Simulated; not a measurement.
# Magnons of MnO

Manganosite (MnO, space group Fm3̄m, No. 225); a = 4.446 Å. Magnons computed with PBEsol with a Hubbard term (U − J = 4.0 eV on Mn, a chosen value on which the result depends), from exchange couplings between the atomic moments.

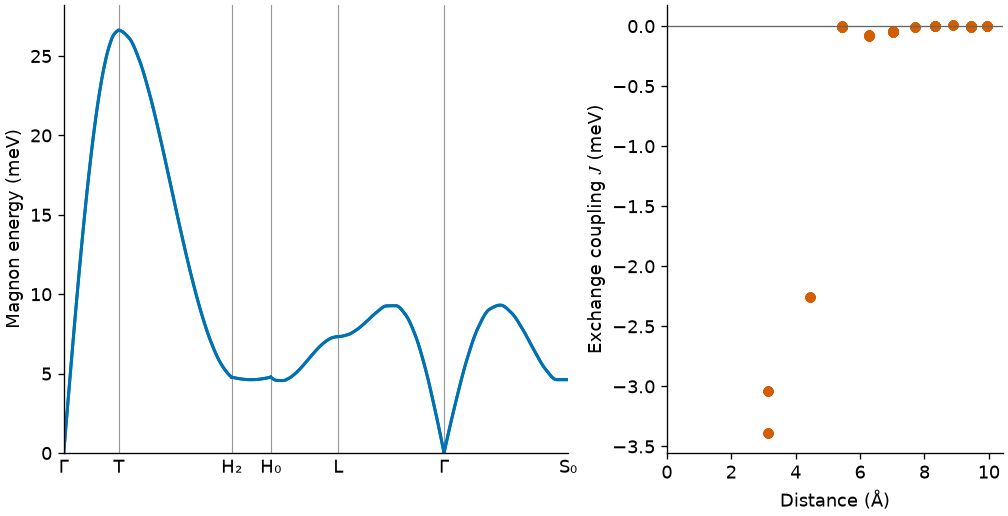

The order computed is antiferromagnetic, with moments of 4.23 μB on Mn. Of the magnetic orders that were compared for this material it has the lowest energy; the real crystal may still order differently. Two branches, one for each magnetic atom of the cell and coinciding, reach up to 26.6 meV, at T. From Γ towards T the energy starts out roughly in proportion to the wavevector, as it should in an antiferromagnet. The right-hand panel shows the strongest couplings. The largest, −3.4 meV between Mn atoms 3.14 Å apart, favours antiparallel moments. Energies are minus the sum of J e·e′ over all pairs, each counted twice, with unit vectors e. The energy of a magnon is set by couplings divided by the moment that turns. Here that is 4.9 μB an atom, more than the 4.2 μB inside the region counted as the atom: part of the spin density lies outside it. The path runs in the Brillouin zone of the magnetic cell, which is smaller than that of the crystal. The calculation knows no magnetic anisotropy, which would open a small gap at Γ.

Cost of the run (SCF, exchange couplings and bands, from a saved state, PBEsol+U, spin-polarised, MnO, 4 atoms, k-mesh 10×10×5, cutoff 420 eV): 2 min of wall time on 4 threads of Arm Neoverse V1, shared host. The earlier runs whose files it reads are not counted.
